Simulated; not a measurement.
CH₆AlClSi: single-point calculation

- system: CH₆AlClSi, SMILES [SiH3][CH2][AlH][Cl]
- method: RKS PBE0-D4/def2-TZVPP

The geometry comes from this level: PBE0-D4/def2-TZVP.

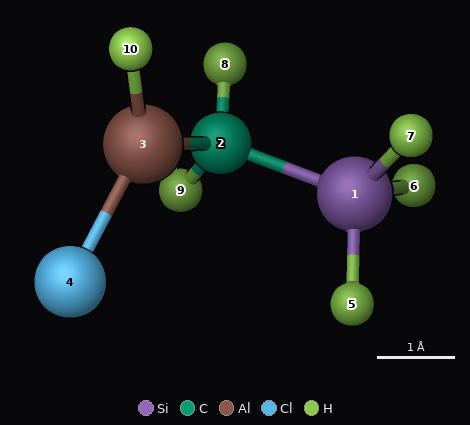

Figure 1. The input geometry (ball-and-stick view, seen at a tilt; atoms are numbered from 1 in the order of the input). Sticks mark near contacts.

## Input file
```yaml
crystal:
  periodic: [false, false, false]
  atoms:
    - {symbol: Si, position_ang: [-0.850819, 1.172208, 0.163221]}
    - {symbol: C, position_ang: [-0.052129, -0.438134, 0.676844]}
    - {symbol: Al, position_ang: [1.246232, -1.112348, -0.589131]}
    - {symbol: Cl, position_ang: [0.540439, -2.212019, -2.234703]}
    - {symbol: H, position_ang: [-1.619534, 0.984985, -1.096479]}
    - {symbol: H, position_ang: [-1.772001, 1.700357, 1.205662]}
    - {symbol: H, position_ang: [0.195663, 2.202926, -0.090157]}
    - {symbol: H, position_ang: [0.439284, -0.285583, 1.644543]}
    - {symbol: H, position_ang: [-0.846666, -1.180900, 0.809387]}
    - {symbol: H, position_ang: [2.802629, -0.882692, -0.486284]}
basis:
  gaussian: {orbitals: def2-TZVPP}
hamiltonian: {xc: pbe0, dispersion: d4}
output: {orbitals: {seedname: orbitals}}
```

Hardware: 2 threads of Intel Xeon @ 2.50GHz, 11 GiB of memory available, shared host.

Command:
```bash
dft run in.yaml --threads 2 --pin off --events-out ev --progress --plain --max-ram 4352MiB
```

## Log
```
Functional definition: PBE0
  name "PBE0"
  cite "Adamo & Barone, J. Chem. Phys. 110, 6158 (1999) doi:10.1063/1.478522"
  cite "Perdew, Burke & Ernzerhof, Phys. Rev. Lett. 77, 3865 (1996) doi:10.1103/PhysRevLett.77.3865"
  parent pbe
  parameter a = 0.25
  parameter kappa = 0.804
  parameter beta = 0.06672455060314922
  exchange = (1 - a)*pbe_x(kappa = kappa, mu = beta*pi^2/3) + a*exact_x
  correlation = pbe_c(beta = beta)
1450 factors; their error is unknown
mean field evaluation 1: about -28116.9173 eV, gradient 5.3e1 eV
mean field evaluation 2: about -28112.2637 eV, gradient 6.2e1 eV
mean field evaluation 4: about -28123.2329 eV, gradient 2.6e0 eV
mean field evaluation 8: about -28123.2442 eV, gradient 3.0e-2 eV
mean field -28123.29929272 eV, -1033.5121863506 hartree, gradient 7.8e-5 eV, S^2 0.000000; 0 other end points of the search recorded, 0 dependent functions left out
reference -28123.29932982 eV, -1033.5121877139 hartree; 28, 28 occupied and 213, 213 virtual orbitals, 1450 factors
Total energy: -28123.49163556 eV, -1033.5192548197 hartree
```

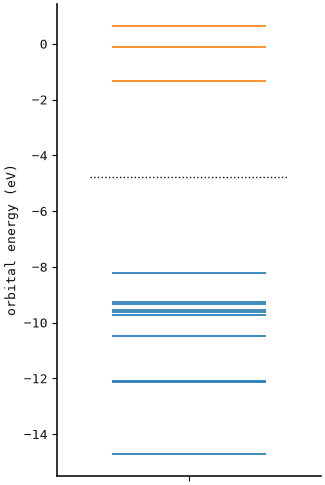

Figure 2. Orbital energies near the frontier; the dotted line parts filled from empty levels, and levels within 0.02 eV of each other stand side by side. Highest filled −8.22 eV, lowest empty −1.32 eV, 6.90 eV apart.

## Key numbers

- outcome: converged
- total energy: −28123.4916 eV
- mean-field energy: −28123.2993 eV
- dispersion energy: −0.1923 eV
- SCF solution under orbital rotations: stable
- HOMO: −8.22 eV
- LUMO: −1.32 eV
- wall time: 8.5 s (CPU time 16 s)
- peak memory: 0.63 GiB
